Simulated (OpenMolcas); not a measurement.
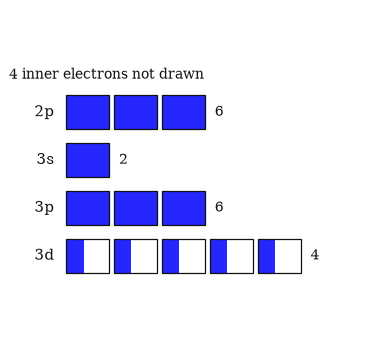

The outer shells of the leading configuration of the lowest level: a box for each of the 2l + 1 orbitals, shaded by the share of the shell that is filled, with the electron count at the right.

**Fe⁴⁺: multiconfigurational calculation**

System: Fe⁴⁺, among 6 point charges of −2.2 e at 1.88 Å, tetragonal octahedron (D4h), axial distortion 1.08, whose field is part of the energies.
Method: state-averaged SS-CASPT2, IPEA shift 0.25, imaginary shift 0.1 hartree, closed shells 3s 3p correlated, active space 4 electrons in the shell 3d, basis ANO-RCC-VDZP, DKH2 scalar Hamiltonian, spin-orbit coupling by RASSI with atomic mean-field integrals (OpenMolcas).

### The input
```
&GATEWAY
Coord
1

Fe 0.0 0.0 0.0
Basis=ANO-RCC-VDZP
Group=XYZ
NoMove
AngMom=0.0 0.0 0.0
AMFI
XField
3 Angstrom 0
1.880000 0.000000 0.000000 -2.200000
0.000000 1.880000 0.000000 -2.200000
0.000000 0.000000 2.030400 -2.200000
&SEWARD
&RASSCF
FileOrb=start.orb
Symmetry=1
Spin=5
nActEl=4 0 0
Inactive=3 6
Ras2=5 0
CIRoot=5 5 1
SDav=5
CIMx=300
Iter=120 100
PrWF=0.3
OrbListing=Nothing
MaxOrb=0
>>> COPY $Project.JobIph JOB001
&RASSCF
FileOrb=start.orb
Symmetry=1
Spin=3
nActEl=4 0 0
Inactive=3 6
Ras2=5 0
CIRoot=45 45 1
SDav=45
CIMx=300
Iter=120 100
PrWF=0.3
OrbListing=Nothing
MaxOrb=0
>>> COPY $Project.JobIph JOB002
&RASSCF
FileOrb=start.orb
Symmetry=1
Spin=1
nActEl=4 0 0
Inactive=3 6
Ras2=5 0
CIRoot=50 50 1
SDav=50
CIMx=300
Iter=120 100
PrWF=0.3
OrbListing=Nothing
MaxOrb=0
>>> COPY $Project.JobIph JOB003
&RASSI
NrOfJobIphs=3 5 45 50
1 2 3 4 5
1 2 3 4 5 6 7 8 9 10 11 12 13 14 15 16 17 18 19 20 21 22 23 24 25 26 27
28 29 30 31 32 33 34 35 36 37 38 39 40 41 42 43 44 45
1 2 3 4 5 6 7 8 9 10 11 12 13 14 15 16 17 18 19 20 21 22 23 24 25 26 27
28 29 30 31 32 33 34 35 36 37 38 39 40 41 42 43 44 45 46 47 48 49 50
IphNames
JOB001
JOB002
JOB003
EJob
SpinOrbit
DIPRint=1.0
SOCoupling=1000.0
Subsets=2
Property=9
'ANGMOM' 1 'ANGMOM' 2 'ANGMOM' 3 'MLTPL  1' 1 'MLTPL  1' 2 'MLTPL  1' 3
'AMFI' 1 'AMFI' 2 'AMFI' 3
SOProperty=3
'ANGMOM' 1 'ANGMOM' 2 'ANGMOM' 3
>>> COPY JOB001 $Project.JobIph
&CASPT2
Multistate=5 1 2 3 4 5
NoMult
Frozen=2 3
IPEA=0.25
Imaginary=0.1
MaxIter=60
WThr=0.0 0.3 0.05
PrWF=0.5
NoMix
>>> COPY JOB002 $Project.JobIph
&CASPT2
Multistate=45 1 2 3 4 5 6 7 8 9 10 11 12 13 14 15 16 17 18 19 20 21 22
23 24 25 26 27 28 29 30 31 32 33 34 35 36 37 38 39 40 41 42 43 44 45
NoMult
Frozen=2 3
IPEA=0.25
Imaginary=0.1
MaxIter=60
WThr=0.0 0.3 0.05
PrWF=0.5
NoMix
>>> COPY JOB003 $Project.JobIph
&CASPT2
Multistate=50 1 2 3 4 5 6 7 8 9 10 11 12 13 14 15 16 17 18 19 20 21 22
23 24 25 26 27 28 29 30 31 32 33 34 35 36 37 38 39 40 41 42 43 44 45 46
47 48 49 50
NoMult
Frozen=2 3
IPEA=0.25
Imaginary=0.1
MaxIter=60
WThr=0.0 0.3 0.05
PrWF=0.5
NoMix
```

The file start.orb holds starting orbitals from an earlier step. A driver script formed the levels outside the program, from RASSI's spin-orbit matrix and the CASPT2 energies (for multi-state variants, the effective Hamiltonian), averaged over the components of each term or state. The log and the time are those of the CASPT2 step.

Launched with:
```bash
OMP_NUM_THREADS=1 MOLCAS_MEM=1689 MOLCAS_PROJECT=a pymolcas a.inp > a.log  # once for each step of the input, in one work folder
```

### Output (extracts)
```
--- CASPT2 ---
Orbital specifications:
      -----------------------

      Symmetry species                           1   2
                                                ag  au
      Frozen orbitals                            2   3
      Inactive orbitals                          1   3
      Active orbitals                            5   0
      Secondary orbitals                         7  13
      Deleted orbitals                           0   0
      Number of basis functions                 15  19
Type of calculation                        SS-CASPT2
      Fock operator                              state-specific
      IPEA shift                                 0.25
      Real shift                                 0.00
      Imaginary shift                            0.10
      The input orbitals will be transformed to quasi-canonical
Reference energy:       -1282.0099509128
      E2 (Non-variational):      -0.2308303940
      Shift correction:          -0.0000491638
      E2 (Variational):          -0.2308795578
      Total energy:           -1282.2408304706
      Residual norm:              0.0000004507
      Reference weight:           0.96891
      Contributions to the CASPT2 correlation energy
      Active & Virtual Only:         -0.0251600981
      One Inactive Excited:          -0.1145998840
      Two Inactive Excited:          -0.0910704119
Reference energy:       -1281.9978504307
      E2 (Non-variational):      -0.2304918986
      Shift correction:          -0.0000487890
      E2 (Variational):          -0.2305406876
      Total energy:           -1282.2283911183
      Residual norm:              0.0000002581
      Reference weight:           0.96901
      Contributions to the CASPT2 correlation energy
      Active & Virtual Only:         -0.0249986451
      One Inactive Excited:          -0.1144165280
      Two Inactive Excited:          -0.0910767255
::    CASPT2 Root  1     Total energy:  -1282.24083047
::    CASPT2 Root  2     Total energy:  -1282.22839112
::    CASPT2 Root  3     Total energy:  -1282.22585161
::    CASPT2 Root  4     Total energy:  -1282.21876065
::    CASPT2 Root  5     Total energy:  -1282.21876065
--- CASPT2 ---
Orbital specifications:
      -----------------------

      Symmetry species                           1   2
                                                ag  au
      Frozen orbitals                            2   3
      Inactive orbitals                          1   3
      Active orbitals                            5   0
      Secondary orbitals                         7  13
      Deleted orbitals                           0   0
      Number of basis functions                 15  19
Type of calculation                        SS-CASPT2
      Fock operator                              state-specific
      IPEA shift                                 0.25
      Real shift                                 0.00
      Imaginary shift                            0.10
      The input orbitals will be transformed to quasi-canonical
Reference energy:       -1281.8879713651
      E2 (Non-variational):      -0.2322069293
      Shift correction:          -0.0000528956
      E2 (Variational):          -0.2322598249
      Total energy:           -1282.1202311899
      Residual norm:              0.0000001149
      Reference weight:           0.96849
      Contributions to the CASPT2 correlation energy
      Active & Virtual Only:         -0.0248445268
      One Inactive Excited:          -0.1197446699
      Two Inactive Excited:          -0.0876177326
Reference energy:       -1281.8879713651
      E2 (Non-variational):      -0.2322069302
      Shift correction:          -0.0000528956
      E2 (Variational):          -0.2322598258
      Total energy:           -1282.1202311909
      Residual norm:              0.0000001149
      Reference weight:           0.96849
      Contributions to the CASPT2 correlation energy
      Active & Virtual Only:         -0.0248445288
      One Inactive Excited:          -0.1197446688
      Two Inactive Excited:          -0.0876177326
::    CASPT2 Root  1     Total energy:  -1282.12023119
::    CASPT2 Root  2     Total energy:  -1282.12023119
::    CASPT2 Root  3     Total energy:  -1282.11841339
::    CASPT2 Root  4     Total energy:  -1282.11670841
::    CASPT2 Root  5     Total energy:  -1282.11271580
::    CASPT2 Root  6     Total energy:  -1282.10870501
::    CASPT2 Root  7     Total energy:  -1282.10870501
::    CASPT2 Root  8     Total energy:  -1282.11277949
::    CASPT2 Root  9     Total energy:  -1282.10740449
::    CASPT2 Root 10     Total energy:  -1282.10775081
::    CASPT2 Root 11     Total energy:  -1282.10775082
::    CASPT2 Root 12     Total energy:  -1282.10478207
::    CASPT2 Root 13     Total energy:  -1282.10611278
::    CASPT2 Root 14     Total energy:  -1282.10195392
::    CASPT2 Root 15     Total energy:  -1282.10195392
::    CASPT2 Root 16     Total energy:  -1282.10151467
::    CASPT2 Root 17     Total energy:  -1282.09565788
::    CASPT2 Root 18     Total energy:  -1282.09565788
::    CASPT2 Root 19     Total energy:  -1282.09327213
::    CASPT2 Root 20     Total energy:  -1282.08415561
::    CASPT2 Root 21     Total energy:  -1282.08767961
::    CASPT2 Root 22     Total energy:  -1282.08767961
::    CASPT2 Root 23     Total energy:  -1282.08643083
::    CASPT2 Root 24     Total energy:  -1282.08503143
::    CASPT2 Root 25     Total energy:  -1282.08410598
::    CASPT2 Root 26     Total energy:  -1282.08410598
::    CASPT2 Root 27     Total energy:  -1282.08174980
::    CASPT2 Root 28     Total energy:  -1282.07293606
::    CASPT2 Root 29     Total energy:  -1282.07293606
::    CASPT2 Root 30     Total energy:  -1282.07356547
--- CASPT2 ---
Orbital specifications:
      -----------------------

      Symmetry species                           1   2
                                                ag  au
      Frozen orbitals                            2   3
      Inactive orbitals                          1   3
      Active orbitals                            5   0
      Secondary orbitals                         7  13
      Deleted orbitals                           0   0
      Number of basis functions                 15  19
Type of calculation                        SS-CASPT2
      Fock operator                              state-specific
      IPEA shift                                 0.25
      Real shift                                 0.00
      Imaginary shift                            0.10
      The input orbitals will be transformed to quasi-canonical
Reference energy:       -1281.8290946453
      E2 (Non-variational):      -0.2334378700
      Shift correction:          -0.0000533119
      E2 (Variational):          -0.2334911818
      Total energy:           -1282.0625858272
      Residual norm:              0.0000000914
      Reference weight:           0.96818
      Contributions to the CASPT2 correlation energy
      Active & Virtual Only:         -0.0229836888
      One Inactive Excited:          -0.1275245206
      Two Inactive Excited:          -0.0829296606
Reference energy:       -1281.8287670516
      E2 (Non-variational):      -0.2343716826
      Shift correction:          -0.0000525261
      E2 (Variational):          -0.2344242086
      Total energy:           -1282.0631912603
      Residual norm:              0.0000000799
      Reference weight:           0.96820
      Contributions to the CASPT2 correlation energy
      Active & Virtual Only:         -0.0235324747
      One Inactive Excited:          -0.1258847365
      Two Inactive Excited:          -0.0849544714
::    CASPT2 Root  1     Total energy:  -1282.06258583
::    CASPT2 Root  2     Total energy:  -1282.06319126
::    CASPT2 Root  3     Total energy:  -1282.06319126
::    CASPT2 Root  4     Total energy:  -1282.06104341
::    CASPT2 Root  5     Total energy:  -1282.06015033
::    CASPT2 Root  6     Total energy:  -1282.06025178
::    CASPT2 Root  7     Total energy:  -1282.06025178
::    CASPT2 Root  8     Total energy:  -1282.05083344
::    CASPT2 Root  9     Total energy:  -1282.05682704
::    CASPT2 Root 10     Total energy:  -1282.05604287
::    CASPT2 Root 11     Total energy:  -1282.05234960
::    CASPT2 Root 12     Total energy:  -1282.05245621
::    CASPT2 Root 13     Total energy:  -1282.05245621
::    CASPT2 Root 14     Total energy:  -1282.04534951
::    CASPT2 Root 15     Total energy:  -1282.04107861
::    CASPT2 Root 16     Total energy:  -1282.04107861
::    CASPT2 Root 17     Total energy:  -1282.04763209
::    CASPT2 Root 18     Total energy:  -1282.04468711
::    CASPT2 Root 19     Total energy:  -1282.02847450
::    CASPT2 Root 20     Total energy:  -1282.03022355
::    CASPT2 Root 21     Total energy:  -1282.03022356
::    CASPT2 Root 22     Total energy:  -1282.03580048
::    CASPT2 Root 23     Total energy:  -1282.01869699
::    CASPT2 Root 24     Total energy:  -1282.02413929
::    CASPT2 Root 25     Total energy:  -1282.01287092
::    CASPT2 Root 26     Total energy:  -1281.99904792
::    CASPT2 Root 27     Total energy:  -1281.99904791
::    CASPT2 Root 28     Total energy:  -1281.99849966
::    CASPT2 Root 29     Total energy:  -1281.98029914
::    CASPT2 Root 30     Total energy:  -1281.97776756
```

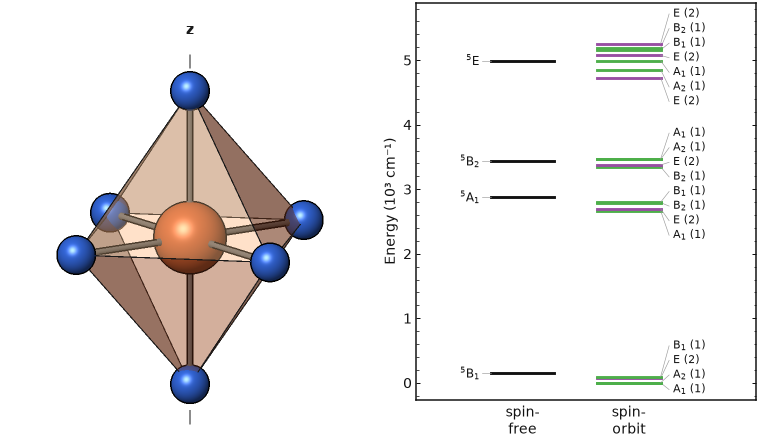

Fe⁴⁺ (3d⁴) among 6 point charges of −2.2 e at 1.88 Å, arranged as: tetragonal octahedron (D4h), axial distortion 1.08, with its levels. Labels give the representation in O, Td, D4 or D3 as the site allows (double group for half-integer spin) where it could be assigned and, in brackets, the degeneracy; spin-free states, where drawn, share the zero of the spin-orbit levels. The ground level is A₁, non-degenerate, 100 % from states of spin multiplicity 5. The next level lies only 0.72 cm⁻¹ higher, so the two form a quasi-doublet; the first real gap is 70 cm⁻¹. The lowest spin-free state is ⁵B₁, from the free-ion D term; of the same spin there follow at 2,730 cm⁻¹ (⁵A₁), 3,290 cm⁻¹ (⁵B₂) and 4,840 cm⁻¹ (⁵E) above it.

### Key numbers

```tsv
quantity	value
outcome	converged
energy of the lowest spin-free term	−1282.24083 hartree
energy of the lowest spin-orbit level	−1282.24149 hartree
CASPT2 correlation energy	−0.2309 hartree
largest spread among components of a term	0.0 cm⁻¹
lowest reference weight	0.957
hardware	1 thread of Arm Neoverse V1, 24 GiB of memory available, shared host
wall time	6.5 s
```

### Notes

To bear in mind: point charges lack covalency, field too small at true ligand charges; small active space favours high spin, ground spin may be wrong.
